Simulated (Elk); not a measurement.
CaSe (Fm-3m): refractive index against wavelength

The refractive index of CaSe (Fm-3m) below the direct gap (3.00 eV on the mesh) is read from one computed spectrum, n = √(Re ε).

Cell: a, b, c = 4.180, 4.180, 4.180 Å (primitive vectors), 2 atoms.

Method: Elk 11.2.3 (patched build), PBE, independent particles, k-mesh 10×10×10, Lorentzian half width 0.1 eV.

Launch of the response step: `OMP_NUM_THREADS=4 elk`. The run took 9 s, its band step included, on 4 threads of Arm Neoverse V2, with other jobs on the host.

```tsv
wavelength (nm)	photon energy E (eV)	n
2000	0.620	2.4562
1550	0.800	2.4663
1310	0.946	2.4766
1064	1.165	2.4960
850	1.459	2.5304
700	1.771	2.5802
633	1.959	?
```

In the single-oscillator model n² − 1 = E₀E_d/(E₀² − E²), so 1/(n² − 1) = E₀/E_d − E²/(E₀E_d) is linear in E².

Working, on the rows shown:

| x = E² (eV²) | y = 1/(n² − 1) |
| --- | --- |
| 0.384302 | 0.198692 |
| 0.639837 | 0.196748 |
| 0.895757 | 0.194797 |
| 1.35784 | 0.191204 |
| 2.12762 | 0.185085 |
| 3.13716 | 0.176759 |

Means: x̄ = 1.4238, ȳ = 0.19055. Σ(x − x̄)(y − ȳ) = -0.04308, Σ(x − x̄)² = 5.409. Slope = -0.04308 / 5.409 = -0.007965; intercept = ȳ − slope · x̄ = 0.20189. Turned back into n, the line misses the rows shown by at most 0.00088.

Q: Predict the last column of the withheld row from the fit.

A: At x = 3.8364 the line gives y = 0.17133, that is 2.6147. The run gave 2.6187, so the extrapolation is off by 0.004, 2 % of the range in the table.

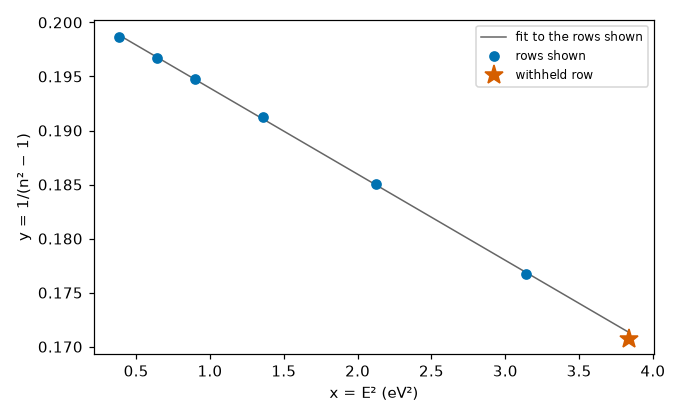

Refitted with all rows, the slope is -0.008087 and the intercept 0.20202. These give E₀ = √(intercept/−slope) = 5.00 eV and E_d = E₀/intercept = 24.7 eV; E₀ is 1.7 times the direct gap. The electronic limit at long wavelengths, without lattice vibrations, is n = √(1 + 1/intercept) = 2.439. The cell comes from an older database entry, whose edges can be off by a per cent or so. Excitons are left out and so are local fields; PBE gaps are as a rule too small. The values come from a sum over the points of one k-mesh and carry its error, which grows as the direct gap shrinks. Spin-orbit coupling is left out.

[Logs are printed without paths, hosts, clocks, repeated set-up lines and the standing remarks that a program may print on its own settings, such as how far it seeks lower states.]
